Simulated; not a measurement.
# How the lattice of CdS takes up heat

Greenockite (CdS), hexagonal, space group P6₃mc (No. 186), a = 4.074 Å and c = 6.638 Å. The phonons behind the curve were computed with LDA by linear response on a 3 × 3 × 2 mesh of wavevectors (a plane-wave cutoff of 420 eV and 9 × 9 × 4 k-points), at the computed lattice constants.

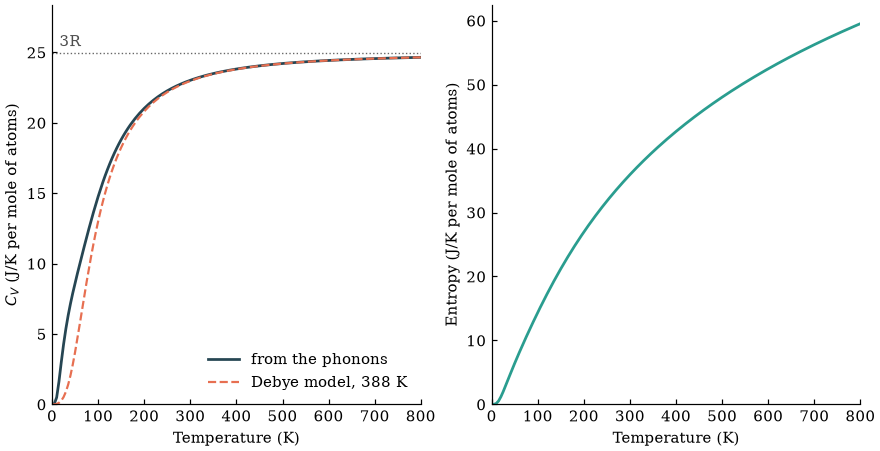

At 300 K the heat capacity is 23.0 J/K per mole of atoms, 92 % of the classical 3R = 24.9. It passes half of the classical value at 80 K. The highest phonon frequency is 309 cm⁻¹, which corresponds to 445 K: far below that temperature the stiffest modes are hardly excited. The dashed line is a Debye model with 388 K, taken from the second moment of the spectrum. It departs most near 40 K, where it is 5.1 J/K lower than the sum over the computed modes. The vibrational entropy at 300 K is 35.9 J/K per mole of atoms. The calculation is harmonic and at constant volume, so a measured heat capacity at constant pressure lies somewhat higher at high temperature.

Measured cost: 5.6 min on 4 threads of Intel Xeon Platinum 8375C at 2.90GHz (Ice Lake), shared host (DFPT phonons, LDA, CdS, 4 atoms, k-mesh 9×9×4, cutoff 420 eV, q-mesh 3×3×2).
